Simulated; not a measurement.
# Cost against accuracy in the optics of TiPbS3 (model structure), part 2 of 2

How far do the settings move the optical read-outs of TiPbS3 (model structure)? The cell was made here by substitution or stacking, whether or not such a phase is known. It was built so: All Hf replaced by Ti and O replaced by S in the Pm-3m structure of HfPbO3.

DFT, PBE, plane-wave PAW, default files, scalar-relativistic, independent-particle optical response without local fields.

So far. Step 5 (All-electron LAPW): The Drude plasma energy along the first axis goes from 2.19 to 2.14 eV, at 1.9 times the base run's time. Part of this change is the error of a sum at mesh points without interpolation, not the method. Step 6 (Norm-conserving files): The conductivity's main peak above 1 eV goes from 1.63 to 1.64 eV and the Drude plasma energy along the first axis goes from 2.19 to 2.18 eV, at 1.9 times the base run's time.

## (7) Functional r2SCAN

The geometry of step 3 again, with the functional and the cutoff changed.

One rung up from the GGA: a meta-GGA.

This step: DFT, r2SCAN, plane-wave PAW, default files, scalar-relativistic, independent-particle optical response without local fields.

Contents of input.yaml:

```yaml
crystal:
  lattice:
    - [4.7727773951, 0.0, 0.0]
    - [0.0, 4.7727773951, 0.0]
    - [0.0, 0.0, 4.7727773951]
  atoms:
    - { symbol: Pb, position: [0.0, 0.0, 0.0] }
    - { symbol: Ti, position: [0.5, 0.5, 0.5] }
    - { symbol: S, position: [0.5, 0.5, 0.0] }
    - { symbol: S, position: [0.5, 0.0, 0.5] }
    - { symbol: S, position: [0.0, 0.5, 0.5] }
kpoints:
  mp_grid: { grid: [6, 6, 6] }
scf:
  occupations: { method: fermi_dirac, width: 0.1 }
hamiltonian:
  xc: r2scan
  pseudopotentials: { kind: paw }
output:
  optics:
    e_range: [0, 20]
    de: 0.05
    sigma: 0.1
    drude_damping: 0.05
    nscf_kmesh: { grid: [8, 8, 8] }
    bands: auto
```

Total energies of two functionals don't compare. The cutoff isn't typed and follows the default for these files.

On the command line:

```sh
$ dft run input.yaml --threads 2 --pin off --max-ram 5120MiB --backend cpu --events-out ev --progress --plain --runs-dir out
```

Numbers of over 12 decimals in the logs are rounded to 6 here.

The log of the run:

```text
[...]
Crystal: 5 atoms, lattice volume = 108.721 Å³
Basis set: ecut = 500 eV, 2777 PW (Γ), exchange–correlation on 144×144×144 points (64 copies of the dense FFT grid, shifted against one another)
Bands: 27, of which v1, the nominal top of the filled ones, is band 22 counted from 1 (21 counted from 0)
[...]
k-points: 20 of 216
[...]
SCF 1 converged in 12 iterations: F = -17147.372512 eV  dr2 = 1.62e-13
[...]
SCF converged after 12 iterations
Free energy (F): -17147.372512 eV
[...]
Fermi energy:    8.284165 eV
[...]
(head of the table of spectra)
# intraband_term = drude
# n_periodic_directions = 3
[...]
# eps1_interband_at_0_completed(xx yy zz) = 27.897769 27.897769 27.897769
# k_sum = mesh_cells
# eps2_relative_error = 0.0007
# drude_weight_relative_error = 0.0036
# eps1_interband_at_0_relative_error = 0.0075
# f_sum_interband_n_eff(xx yy zz) = 41.270701 41.270701 41.270701
# f_sum_interband_n_eff_momentum_only(xx yy zz) = 32.525543 32.525543 32.525543
# fermi_ev = 8.322047
# fermi_mp_grid = 8 8 8
# fermi_mp_shift = 0 0 0
# occupation_method = fermi_dirac
# smearing_width_ev = 1e-1
# drude_damping_ev = 5e-2
[...]
# drude_plasma_energy_ev(xx yy zz) = 1.789487 1.789487 1.789487
# f_sum_intraband_n_eff(xx yy zz) = 0.252497 0.252497 0.252497
# f_sum_n_eff(xx yy zz) = 41.523198 41.523198 41.523198 of n_electrons = 44.000000
```

Run time: 74 s. Hardware: 2 threads of AMD EPYC 9R45, shared host; peak memory 2 GiB.

Numbers from this step:

- main peak of the optical conductivity above 1 eV, first axis: 1.858 eV
- Drude plasma energy, first axis: 1.789 eV
- spectra valid up to: 41.58 eV
- program's estimate of the k-sum error in Im epsilon: 0.07 %
- electrons in the f-sum: 41.52

The Im ε has structure finer than the step of the table below, so its rows give means over 2 eV, whole bins alone (the curve runs from 0.3 to 20 eV). Peaks (eV: height): base run 1.6: 37.1; functional r2SCAN 1.9: 30.9.

The runs together. Im ε against photon energy; means over each step:

```
photon energy (eV)  base run  functional r2SCAN
                 2      18.3               15.9
                 4      9.59               8.95
                 6      4.35               5.28
                 8      3.31               3.00
                10      3.03               2.95
                12      2.50               2.71
                14      1.41               1.82
                16     0.666              0.865
                18     0.366              0.359
```

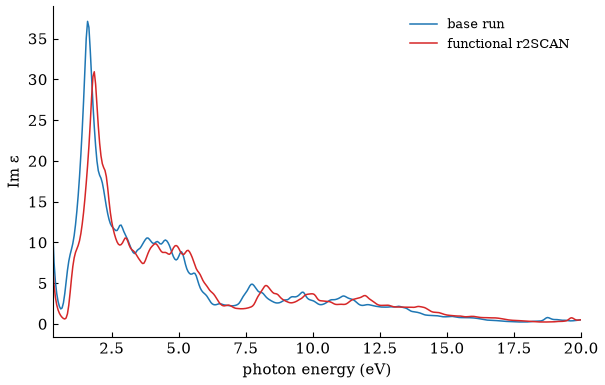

Im ε against photon energy.

The conductivity's main peak above 1 eV goes from 1.63 to 1.86 eV and the Drude plasma energy along the first axis goes from 2.19 to 1.79 eV, at 2.3 times the base run's time.

## (8) Bands of the ground state alone

Transitions reach only as high as the empty bands summed, and the bands left out also lower the static response.

This step: DFT, PBE, plane-wave PAW, default files, scalar-relativistic, independent-particle optical response without local fields.

input.yaml, as its differences from that of step 7:

```diff
@@ -15,4 +15,5 @@
   occupations: { method: fermi_dirac, width: 0.1 }
+  n_extra_bands: 17
 hamiltonian:
-  xc: r2scan
+  xc: pbe
   pseudopotentials: { kind: paw }
@@ -25,2 +26,2 @@
     nscf_kmesh: { grid: [8, 8, 8] }
-    bands: auto
+    bands: scf
```

The log of the run:

```text
[...]
Crystal: 5 atoms, lattice volume = 108.721 Å³
Basis set: ecut = 420 eV, 2103 PW (Γ)
Bands: 39, of which v1, the nominal top of the filled ones, is band 22 counted from 1 (21 counted from 0)
[...]
k-points: 20 of 216
[...]
SCF 1 converged in 10 iterations: F = -17116.167922 eV  dr2 = 1.30e-12
[...]
SCF converged after 10 iterations
Free energy (F): -17116.167922 eV
[...]
Fermi energy:    8.370532 eV
[...]
(head of the table of spectra)
# intraband_term = drude
# n_periodic_directions = 3
[...]
# k_sum = mesh_cells
# eps2_relative_error = 0.0028
# drude_weight_relative_error = 0.0122
# eps1_interband_at_0_relative_error = 0.0162
# f_sum_interband_n_eff(xx yy zz) = 24.141263 24.141263 24.141263
# f_sum_interband_n_eff_momentum_only(xx yy zz) = 23.822500 23.822500 23.822500
# fermi_ev = 8.405246
# fermi_mp_grid = 8 8 8
# fermi_mp_shift = 0 0 0
# occupation_method = fermi_dirac
# smearing_width_ev = 1e-1
# drude_damping_ev = 5e-2
[...]
# drude_plasma_energy_ev(xx yy zz) = 2.189077 2.189077 2.189077
# f_sum_intraband_n_eff(xx yy zz) = 0.377851 0.377851 0.377851
# f_sum_n_eff(xx yy zz) = 24.519115 24.519115 24.519115 of n_electrons = 44.000000
# n_bands = 39
```

Run time: 11 s. Hardware: 2 threads; peak memory 1 GiB.

This step gave:

* main peak of the optical conductivity above 1 eV, first axis: 1.634 eV
* Drude plasma energy, first axis: 2.189 eV
* bands summed: 39
* spectra valid up to: 9.634 eV
* program's estimate of the k-sum error in Im epsilon: 0.28 %
* electrons in the f-sum: 24.52

The runs together. Im ε against photon energy; read off at these points:

```
photon energy (eV)  base run  bands of the ground state alone
               1.6      37.1                             37.1
               2.0      18.8                             18.8
               4.0      9.99                             9.99
               6.0      3.59                             3.59
               8.0      3.92                             3.91
              10.0      2.85                                -
              12.0      2.35                                -
              14.0      1.33                                -
              16.0     0.730                                -
              18.0     0.245                                -
              20.0     0.512                                -
```

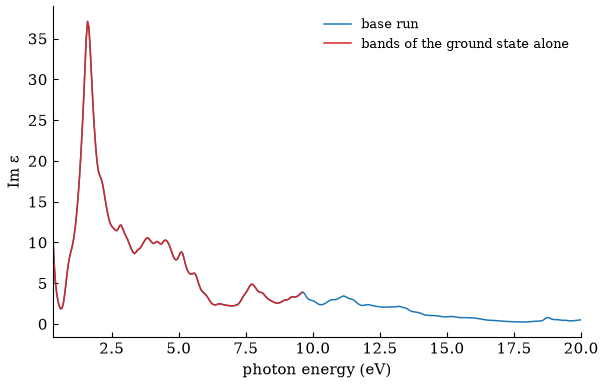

Im ε, plotted against photon energy.

The conductivity's main peak above 1 eV stays at 1.63 eV and the Drude plasma energy along the first axis stays at 2.19 eV, in 34 % of the base run's time.

## (9) The ladder

Times are for 2 threads of AMD EPYC 9R45, shared host. Results by setting:

```
no.                                  run  Drude plasma energy, first axis (eV)  time  memory (GiB)
  1                             spectrum                                 2.188  32 s           1.7
  2                         volume, +6 %                                 1.963  34 s           1.8
  3  all-electron LAPW (k not converged)                                 2.136  62 s           1.1
  4                norm-conserving files                                 2.179  60 s           2.2
  5                    functional r2SCAN                                 1.789  74 s           2.0
  6      bands of the ground state alone                                 2.189  11 s           1.0
```

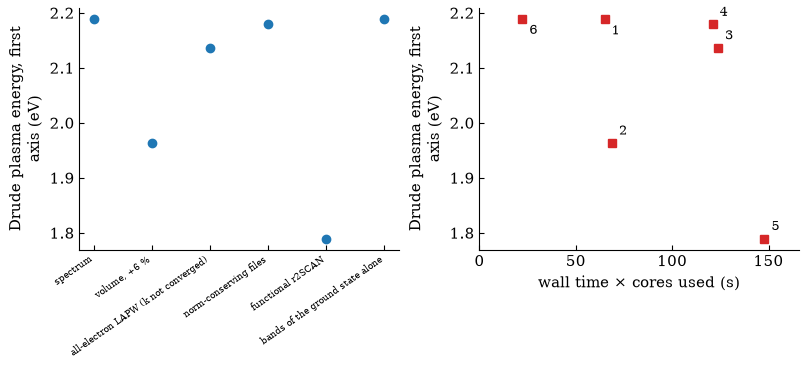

The series as plots; the last panel sets the first result against cost, with the runs numbered as in the table.

## (10) Results

```yaml
main_peak_of_the_optical_conductivity_above_1_ev_first_axis: 1.63 eV
drude_plasma_energy_first_axis: 2.19 eV
```

What this shows: The Drude plasma energy along the first axis moves most in “functional r2SCAN” (-18 %), “volume, +6 %” (-10 %) and “all-electron LAPW” (-2 %, partly through the sum over k). It changes by under 1 % in “norm-conserving files” and “bands of the ground state alone”. Along x the bare Drude plasma energy is 2.2 eV; Re ε first rises through zero at 0.47 eV, far lower, because interband transitions screen the carriers. Im ε is 3.4 there, so the loss peak at that energy is weak. Across the runs of step 9 the Drude plasma energy, first axis runs from 1.79 eV (functional r2SCAN) to 2.19 eV (bands of the ground state alone), while the wall time spans a factor of 6.6. In the base run ε includes the program's bounded estimate of what the bands above those summed add. The carriers' damping of 0.05 eV is typed, not computed; at 0.8 eV the carriers give 9 % of Im ε along the first axis; the rest comes from the sum over bands, which at low energy also holds close bands and the noise of the mesh. The run has no spin polarisation; magnetic order or correlation, untested here, could change the spectrum. Spin-orbit coupling is left out although heavy atoms are present. The Fermi-Dirac width of 0.1 eV acts as an electron temperature of 1200 K in the carriers' term.

[Logs are printed without paths, hosts, clocks, repeated set-up lines and the standing remarks that a program may print on its own settings, such as how far it seeks lower states.]

[Hosts, paths, dates, database ids (printed as entryN), source tags and the programs' standing remarks are cut or masked in the printed files.]
